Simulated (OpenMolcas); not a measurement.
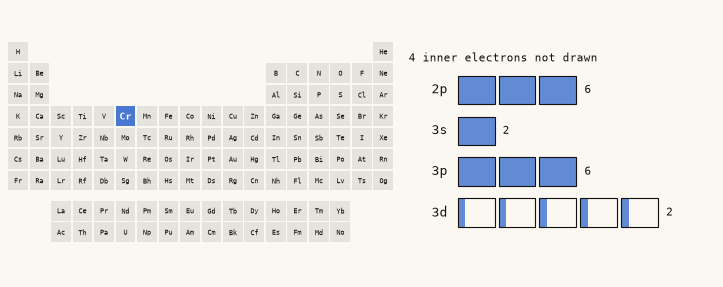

Left, the place of chromium in the periodic table; right, the outer shells of the leading configuration of the lowest level: a box for each of the 2l + 1 orbitals, shaded by the share of the shell that is filled, with the electron count at the right.

Run report: Cr⁴⁺, multiconfigurational calculation

System: Cr⁴⁺, among 4 point charges of −1.95 e at 1.95 Å, tetrahedron (Td), whose field is part of the energies.
Method: state-averaged SS-CASPT2, IPEA shift 0.25, imaginary shift 0.1 hartree, closed shells 3s 3p correlated, active space 2 electrons in the shell 3d, basis ANO-RCC-VDZP, DKH2 scalar Hamiltonian, spin-orbit coupling by RASSI with atomic mean-field integrals (OpenMolcas).

## The input
```
&GATEWAY
Coord
1

Cr 0.0 0.0 0.0
Basis=ANO-RCC-VDZP
Group=NoSym
NoMove
AngMom=0.0 0.0 0.0
AMFI
XField
4 Angstrom 0
1.125833 1.125833 1.125833 -1.950000
1.125833 -1.125833 -1.125833 -1.950000
-1.125833 1.125833 -1.125833 -1.950000
-1.125833 -1.125833 1.125833 -1.950000
&SEWARD
&RASSCF
FileOrb=start.orb
Symmetry=1
Spin=3
nActEl=2 0 0
Inactive=9
Ras2=5
CIRoot=10 10 1
SDav=10
CIMx=300
Iter=120 100
PrWF=0.3
OrbListing=Nothing
MaxOrb=0
>>> COPY $Project.JobIph JOB001
&RASSCF
FileOrb=start.orb
Symmetry=1
Spin=1
nActEl=2 0 0
Inactive=9
Ras2=5
CIRoot=15 15 1
SDav=15
CIMx=300
Iter=120 100
PrWF=0.3
OrbListing=Nothing
MaxOrb=0
>>> COPY $Project.JobIph JOB002
&RASSI
NrOfJobIphs=2 10 15
1 2 3 4 5 6 7 8 9 10
1 2 3 4 5 6 7 8 9 10 11 12 13 14 15
IphNames
JOB001
JOB002
EJob
SpinOrbit
DIPRint=1.0
SOCoupling=1000.0
Subsets=2
Property=9
'ANGMOM' 1 'ANGMOM' 2 'ANGMOM' 3 'MLTPL  1' 1 'MLTPL  1' 2 'MLTPL  1' 3
'AMFI' 1 'AMFI' 2 'AMFI' 3
SOProperty=3
'ANGMOM' 1 'ANGMOM' 2 'ANGMOM' 3
>>> COPY JOB001 $Project.JobIph
&CASPT2
Multistate=10 1 2 3 4 5 6 7 8 9 10
NoMult
Frozen=5
IPEA=0.25
Imaginary=0.1
MaxIter=60
WThr=0.0 0.3 0.05
PrWF=0.5
NoMix
>>> COPY JOB002 $Project.JobIph
&CASPT2
Multistate=15 1 2 3 4 5 6 7 8 9 10 11 12 13 14 15
NoMult
Frozen=5
IPEA=0.25
Imaginary=0.1
MaxIter=60
WThr=0.0 0.3 0.05
PrWF=0.5
NoMix
```

The file start.orb holds starting orbitals from an earlier step. A driver script formed the levels outside the program, from RASSI's spin-orbit matrix and the CASPT2 energies (for multi-state variants, the effective Hamiltonian), averaged over the components of each term or state. The log and the time are those of the CASPT2 step.

Command:
```bash
OMP_NUM_THREADS=1 MOLCAS_MEM=1689 MOLCAS_PROJECT=a pymolcas a.inp > a.log  # once for each step of the input, in one work folder
```

## The program's output (extracts)
```
--- CASPT2 ---
Orbital specifications:
      -----------------------

      Symmetry species                           1
                                                 a
      Frozen orbitals                            5
      Inactive orbitals                          4
      Active orbitals                            5
      Secondary orbitals                        20
      Deleted orbitals                           0
      Number of basis functions                 34
Type of calculation                        SS-CASPT2
      Fock operator                              state-specific
      IPEA shift                                 0.25
      Real shift                                 0.00
      Imaginary shift                            0.10
      The input orbitals will be transformed to quasi-canonical
Reference energy:       -1054.4753434722
      E2 (Non-variational):      -0.2266118959
      Shift correction:          -0.0000607492
      E2 (Variational):          -0.2266726451
      Total energy:           -1054.7020161174
      Residual norm:              0.0000000405
      Reference weight:           0.96545
      Contributions to the CASPT2 correlation energy
      Active & Virtual Only:         -0.0031022481
      One Inactive Excited:          -0.0763550766
      Two Inactive Excited:          -0.1471545711
Reference energy:       -1054.4687412657
      E2 (Non-variational):      -0.2278726095
      Shift correction:          -0.0000625124
      E2 (Variational):          -0.2279351219
      Total energy:           -1054.6966763876
      Residual norm:              0.0000001668
      Reference weight:           0.96496
      Contributions to the CASPT2 correlation energy
      Active & Virtual Only:         -0.0032641496
      One Inactive Excited:          -0.0769725143
      Two Inactive Excited:          -0.1476359456
::    CASPT2 Root  1     Total energy:  -1054.70201612
::    CASPT2 Root  2     Total energy:  -1054.69667639
::    CASPT2 Root  3     Total energy:  -1054.69724888
::    CASPT2 Root  4     Total energy:  -1054.69610484
::    CASPT2 Root  5     Total energy:  -1054.69226500
::    CASPT2 Root  6     Total energy:  -1054.69226665
::    CASPT2 Root  7     Total energy:  -1054.69311223
::    CASPT2 Root  8     Total energy:  -1054.62275791
::    CASPT2 Root  9     Total energy:  -1054.62284016
::    CASPT2 Root 10     Total energy:  -1054.62294217
--- CASPT2 ---
Orbital specifications:
      -----------------------

      Symmetry species                           1
                                                 a
      Frozen orbitals                            5
      Inactive orbitals                          4
      Active orbitals                            5
      Secondary orbitals                        20
      Deleted orbitals                           0
      Number of basis functions                 34
Type of calculation                        SS-CASPT2
      Fock operator                              state-specific
      IPEA shift                                 0.25
      Real shift                                 0.00
      Imaginary shift                            0.10
      The input orbitals will be transformed to quasi-canonical
Reference energy:       -1054.3983118366
      E2 (Non-variational):      -0.2417484801
      Shift correction:          -0.0000737636
      E2 (Variational):          -0.2418222437
      Total energy:           -1054.6401340803
      Residual norm:              0.0000001635
      Reference weight:           0.96138
      Contributions to the CASPT2 correlation energy
      Active & Virtual Only:         -0.0081093445
      One Inactive Excited:          -0.0776592849
      Two Inactive Excited:          -0.1559798506
Reference energy:       -1054.3983118366
      E2 (Non-variational):      -0.2418061566
      Shift correction:          -0.0000738131
      E2 (Variational):          -0.2418799696
      Total energy:           -1054.6401918063
      Residual norm:              0.0000001602
      Reference weight:           0.96137
      Contributions to the CASPT2 correlation energy
      Active & Virtual Only:         -0.0081093241
      One Inactive Excited:          -0.0776591591
      Two Inactive Excited:          -0.1560376733
::    CASPT2 Root  1     Total energy:  -1054.64013408
::    CASPT2 Root  2     Total energy:  -1054.64019181
::    CASPT2 Root  3     Total energy:  -1054.63619399
::    CASPT2 Root  4     Total energy:  -1054.63595450
::    CASPT2 Root  5     Total energy:  -1054.63620127
::    CASPT2 Root  6     Total energy:  -1054.59703554
::    CASPT2 Root  7     Total energy:  -1054.59341272
::    CASPT2 Root  8     Total energy:  -1054.59230577
::    CASPT2 Root  9     Total energy:  -1054.59377531
::    CASPT2 Root 10     Total energy:  -1054.59202994
::    CASPT2 Root 11     Total energy:  -1054.59204205
::    CASPT2 Root 12     Total energy:  -1054.58924078
::    CASPT2 Root 13     Total energy:  -1054.58955210
::    CASPT2 Root 14     Total energy:  -1054.58953283
::    CASPT2 Root 15     Total energy:  -1054.45503679
```

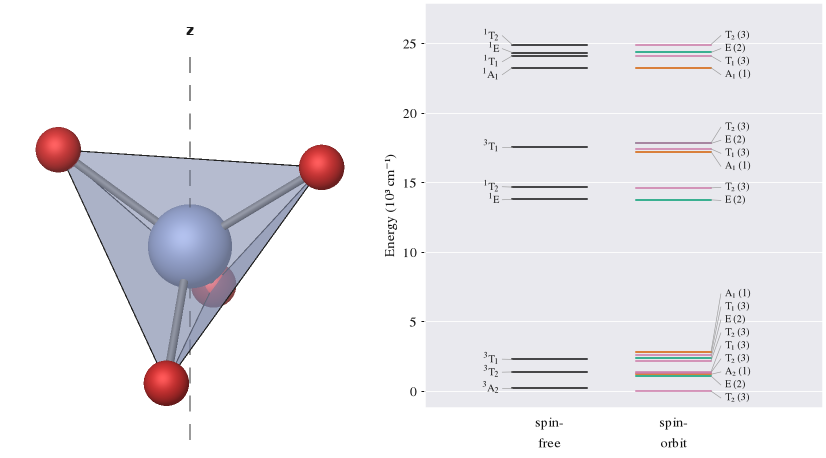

Cr⁴⁺ (3d²) among 4 point charges of −1.95 e at 1.95 Å, arranged as: tetrahedron (Td), with its levels. Labels give the representation in O, Td, D4 or D3 as the site allows (double group for half-integer spin) where it could be assigned and, in brackets, the degeneracy; spin-free states, where drawn, share the zero of the spin-orbit levels. The ground level is T₂, 3-fold degenerate, 100 % from states of spin multiplicity 3. The next level lies at 1,080 cm⁻¹ (E). The lowest spin-free state is ³A₂, from the free-ion F term; of the same spin there follow at 1,170 cm⁻¹ (³T₂), 2,080 cm⁻¹ (³T₁) and 17,400 cm⁻¹ (³T₁) above it.

## Summary

| quantity | value |
| --- | --- |
| outcome | converged; degenerate states are split by up to 323 cm⁻¹ |
| energy of the lowest spin-free term | −1054.70202 hartree |
| energy of the lowest spin-orbit level | −1054.70292 hartree |
| CASPT2 correlation energy | −0.2267 hartree |
| largest spread among components of a term | 322.5 cm⁻¹ |
| lowest reference weight | 0.955 |
| hardware | 1 thread of Arm Neoverse V2, 24 GiB of memory available, shared host |
| wall time | 1.8 s |

## Remarks

The components of ¹T1, which symmetry makes degenerate, are split by 323 cm⁻¹ in CASPT2, and those of 4 more by over 50 cm⁻¹. This is an artefact; the levels of such states rest on averages and are uncertain by about as much. To bear in mind: point charges lack covalency, field too small at true ligand charges.
